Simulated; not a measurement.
# BaS (Fm-3m): from the cell to its phonons, part 3 of 3

Wanted: phonon frequencies of BaS (Fm-3m) and what follows from them.

DFT LDA, scalar-relativistic, plane waves, PAW; PAW set soft_1.

So far, highest frequency on the path or at a solved wavevector (cm⁻¹): step 5 (the dispersion) 254. The relaxed cell has a = 6.272 Å (conventional setting).

## 6. Finite displacements in a supercell

Finite displacements in a 2×2×2 supercell give force constants from forces alone. They are exact at the wavevectors that the supercell holds, where they check the linear-response result.

The input, input.yaml:

```yaml
crystal:
  lattice:
    - [0.0, 3.1357693422, 3.1357693422]
    - [3.1357693422, 0.0, 3.1357693422]
    - [3.1357693422, 3.1357693422, 0.0]
  atoms:
    - { symbol: Ba, position: [0.0, 0.0, 0.0] }
    - { symbol: S, position: [0.5, 0.5, 0.5] }
kpoints:
  mp_grid: { grid: [8, 8, 8] }
hamiltonian:
  xc: lda
  pseudopotentials: { kind: paw, paw: { folder: soft_1 }, xc_functional: pbe }
scf:
  occupations: { method: fixed }
output:
  eigenvalues: true
phonons:
  method: fd
  supercell: [2, 2, 2]
  temperatures: { t_max: 1000, t_step: 50 }
  qpath:
    path:
      - [[0.0, 0.0, 0.0], [0.5, 0.0, 0.5], [0.625, 0.25, 0.625]]
      - [[0.375, 0.375, 0.75], [0.0, 0.0, 0.0], [0.5, 0.5, 0.5], [0.5, 0.25, 0.75], [0.5, 0.0, 0.5]]
    npoints: 10
  non_analytic_term:
    high_frequency_dielectric_tensor: [[5.1302, 0.0, 0.0], [0.0, 5.1302, 0.0], [0.0, 0.0, 5.1302]]
    born_effective_charges:
      - { species: Ba, tensor: [[2.6306, 0.0, 0.0], [0.0, 2.6306, 0.0], [0.0, 0.0, 2.6306]] }
      - { species: S, tensor: [[-2.6306, 0.0, 0.0], [0.0, -2.6306, 0.0], [0.0, 0.0, -2.6306]] }
    source: "zone-centre run at this cell"
```

Run with:

```
dft run input.yaml --threads 4 --pin off --max-ram 10240MiB --backend cpu --events-out ev --progress --plain --runs-dir out
```

Numbers of over 12 decimals in the logs are rounded to 6 here.

Log:

```text
[...]
Crystal: 16 atoms, lattice volume = 493.347 Å³
Basis set: ecut = 420 eV, 9577 PW (Γ)
Bands: 80, of which v1, the nominal top of the filled ones, is band 64 counted from 1 (63 counted from 0)
Symmetry: 384 space group operations
k-points: 8 of 64
[...]
SCF iter   1: F=—  HF=-53228.643193 eV  |F-HF|=—  |Δ(HF+E_count)|=         —  Δρ=1.52e-8  dr2=1.32e-12  ethr=1.00e-12  ⟨swp⟩=3.0  Hψ=1612  notcnv=0  defer=10
[...]
SCF iter   2: F=-53228.643193 eV  HF=-53228.643193 eV  |F-HF|=0.00e0  |Δ(HF+E_count)|=  7.28e-12  Δρ=6.90e-9  dr2=3.06e-13  ethr=1.00e-12  ⟨swp⟩=5.5  Hψ=1679  notcnv=0
SCF 1 converged in 2 iterations: F = -53228.643193 eV  dr2 = 3.06e-13
[...]
Symmetry: 8 space group operations
k-points: 13 of 64 (time reversal used)
[...]
SCF iter   1: F=—  HF=-53228.643184 eV  |F-HF|=—  |Δ(HF+E_count)|=         —  Δρ=3.57e-5  dr2=1.87e-5  ethr=4.96e-9  ⟨swp⟩=3.6  Hψ=4243  notcnv=0  defer=128
eigensolver tolerance schedule calibrated: the retry pair's looser diagonalisation under-reported the residual by θ = 0.66 (0.11/decade); ethr = c·dr2/N_el runs at the constant in force after the calibration composes with the one it found (an armed cap, an earlier calibration), c = 7.7e-2
SCF iter   2: F=—  HF=-53228.643179 eV  |F-HF|=—  |Δ(HF+E_count)|=   4.91e-6  Δρ=1.43e-5  dr2=2.40e-6  ethr=4.96e-9  ⟨swp⟩=2.2  Hψ=1610  notcnv=0  defer=128
[...]
SCF iter   7: F=-53228.643179 eV  HF=-53228.643179 eV  |F-HF|=7.28e-12  |Δ(HF+E_count)|=  1.46e-11  Δρ=1.33e-8  dr2=1.32e-12  ethr=1.00e-12  ⟨swp⟩=6.0  Hψ=4597  notcnv=0
SCF 2 converged in 7 iterations: F = -53228.643179 eV  dr2 = 1.32e-12
[...]
SCF iter   7: F=-53228.643182 eV  HF=-53228.643182 eV  |F-HF|=7.28e-12  |Δ(HF+E_count)|=  2.18e-11  Δρ=7.93e-9  dr2=3.25e-13  ethr=1.00e-12  ⟨swp⟩=6.0  Hψ=4282  notcnv=0
SCF 3 converged in 7 iterations: F = -53228.643182 eV  dr2 = 3.25e-13
[...]
SCF converged after 2 iterations
Free energy (F): -53228.643193 eV
[...]
Internal energy: -53228.643193 eV  (E = F + TS)
E sigma→0 (E₀):  -53228.643193 eV
Fermi energy:    6.083156 eV
[...]
--- Band table (eV; the first three rows and the last of 8) ---
  k-point 0: bands = [... 60 lower, 6.0134, 6.0832, 6.0832, 6.0832, 7.9984, 7.9984, 7.9984, 9.7506, ... 12 higher]
  k-point 1: bands = [... 60 lower, 5.8366, 5.8366, 5.8625, 5.8625, 8.3967, 8.3967, 8.3967, 9.8745, ... 12 higher]
  k-point 2: bands = [... 60 lower, 5.4440, 5.4440, 5.4440, 5.4440, 9.3822, 9.3822, 9.3822, 9.3822, ... 12 higher]
  k-point 7: bands = [... 60 lower, 5.8151, 5.8151, 5.8151, 5.8151, 9.3218, 9.3218, 9.3218, 9.3218, ... 12 higher]
--- Phonons: 2 displaced members + reference (amplitude 0.0025 Å, Σ member SCF iterations 14) ---
  symmetry images taken by strict's conditions (phonons.symmetry_images: auto; settled by no image being taken that strict refuses); asymmetry of the core-correction force 2.4e-14 eV/Å at the most on a site, 2.6e-13 eV/Å summed over every site of the supercell
  ASR residual: 1.905e-4 → 0.000e0 eV/Å²; symmetrization residual: 3.890e-5 eV/Å²
  largest component of a force at the reference: 5.5e-29 eV/Å
  ASR residual per site (eV/Å²): 1.91e-4 8.06e-5
  Γ frequencies (cm⁻¹): 0.00 0.00 0.00 151.43 151.43 151.43
[...]
```

Run time: 15 s. Hardware: 4 threads of Intel Xeon Platinum 8488C (Sapphire Rapids), shared host; peak memory 1.3 GiB.

This step gave:

```
atoms in the supercell                                  : 16
sum-rule residual before enforcement                    : 1.91e-4 eV/Å²
highest frequency on the path or at a solved wavevector : 253.7 cm⁻¹
```

Interpolated from a 2×2×2 supercell, rough between the solved points, with the LO-TO term (at Γ the limit along the path; where Γ stands inside the path, tables give the limit on arrival). The phonon branches at the labelled points (cm⁻¹):

| point | branch 1 | branch 2 | branch 3 | branch 4 | branch 5 | branch 6 |
| --- | --- | --- | --- | --- | --- | --- |
| Γ | 0 | 0 | 0 | 151 | 151 | 254 |
| X | 63 | 63 | 105 | 160 | 160 | 178 |
| U | 70 | 98 | 99 | 163 | 177 | 181 |
| jump to K | 70 | 98 | 99 | 163 | 177 | 181 |
| Γ | 0 | 0 | 0 | 151 | 151 | 254 |
| L | 78 | 78 | 137 | 174 | 174 | 228 |
| W | 90 | 90 | 92 | 166 | 177 | 177 |
| X | 63 | 63 | 105 | 160 | 160 | 178 |

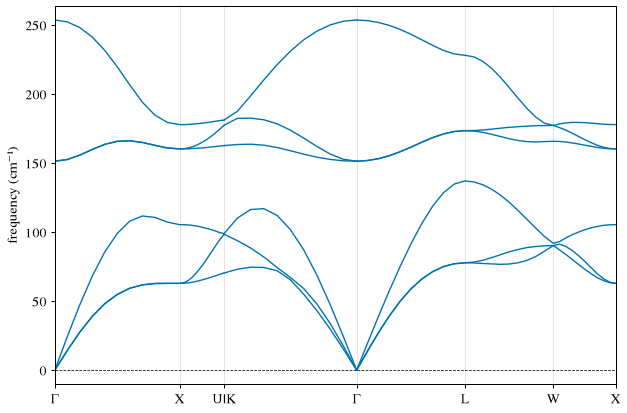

Phonon branches along the path.

The phonon density of states has structure finer than the step of the table below, so its rows give means over 10 cm⁻¹, whole bins alone (the curve runs from 1 to 253 cm⁻¹). Peaks (cm⁻¹: height): 75.0: 0.123, 111.0: 0.0539, 165.0: 0.205.

Tetrahedra on a 18×18×18 mesh, mean over bins of 2 cm-1. Interpolated from a 2×2×2 supercell, rough between the solved points. Table of phonon density of states by wavenumber; means over each step:

| wavenumber (cm⁻¹) | phonon density of states (1/cm⁻¹/cell) |
| --- | --- |
| 10 | 1.4e-4 |
| 20 | 8.3e-4 |
| 30 | 0.00218 |
| 40 | 0.00459 |
| 50 | 0.00936 |
| 60 | 0.0244 |
| 70 | 0.0692 |
| 80 | 0.0692 |
| 90 | 0.0304 |
| 100 | 0.0186 |
| 110 | 0.0407 |
| 120 | 0.0217 |
| 130 | 0.00821 |
| 140 | 4.0e-4 |
| 150 | 0.00265 |
| 160 | 0.0670 |
| 170 | 0.0973 |
| 180 | 0.0465 |
| 190 | 0.0158 |
| 200 | 0.0151 |
| 210 | 0.0153 |
| 220 | 0.0158 |
| 230 | 0.0132 |
| 240 | 0.00796 |

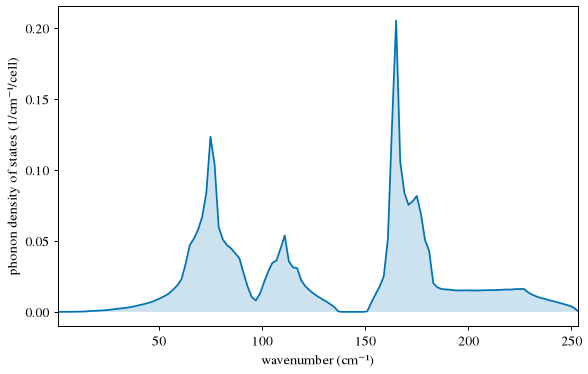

Phonon density of states, plotted against wavenumber.

At Γ the two methods differ by at most 0.0 cm⁻¹.

## 7. Outcome

```
space group after relaxation (within 0.01 Å)            : Fm-3m
volume per atom                                         : 30.8 Å³
gap on the k-mesh                                       : 1.92 eV
highest optical mode at the zone centre (no LO-TO term) : 151 cm⁻¹
top of the zone-centre spectrum with the field          : 254 cm⁻¹
lowest optical zone-centre mode                         : 151 cm⁻¹
mean high-frequency dielectric constant                 : 5.13
mean static dielectric constant                         : 14.4
largest Born charge (third of the trace)                : 2.63 e
lowest mode on the q mesh (acoustic modes at Γ apart)   : 45.4 cm⁻¹
highest frequency on the path or at a solved wavevector : 254 cm⁻¹
zero-point energy per atom                              : 24.8 meV
heat capacity at 300 K                                  : 24.0 J/(mol atoms K)
vibrational entropy at 300 K                            : 39.0 J/(mol atoms K)
Debye temperature (second moment)                       : 268 K
imaginary modes on the 4×4×4 q mesh                     : none
```

What this shows: The structure is a minimum as far as tested: no mode is imaginary at the 8 irreducible wavevectors of the 4×4×4 mesh, and the softest away from the acoustic zeros lies at 45 cm⁻¹. Without the field, the optical modes at Γ form one degenerate level at 151 cm⁻¹. The highest mode in this list at Γ, 151.4 cm⁻¹, is mostly motion of S (81 % of the kinetic energy). With the macroscopic field of the longitudinal modes the top of the zone-centre spectrum lies at 254 cm⁻¹, against 151 cm⁻¹ without it. Lattice motion raises the mean dielectric constant from 5.130 to 14.40. The strongest infrared line is at 151 cm⁻¹. On the path and the mesh, the widest gap between branches runs from 137 to 151 cm⁻¹. Finite displacements and linear response differ by 0.0 cm⁻¹ in the highest zone-centre mode. Spin-orbit coupling is left out, which can matter for the heavy elements here. The PAW files were made for PBE and serve the other functionals too. These are harmonic frequencies at zero temperature: anharmonic shifts, linewidths and thermal expansion are left out.

[Logs are printed without paths, hosts, clocks, repeated set-up lines and the standing remarks that a program may print on its own settings, such as how far it seeks lower states.]

[Hosts, paths, dates, database ids (printed as entryN), source tags and the programs' standing remarks are cut or masked in the printed files.]
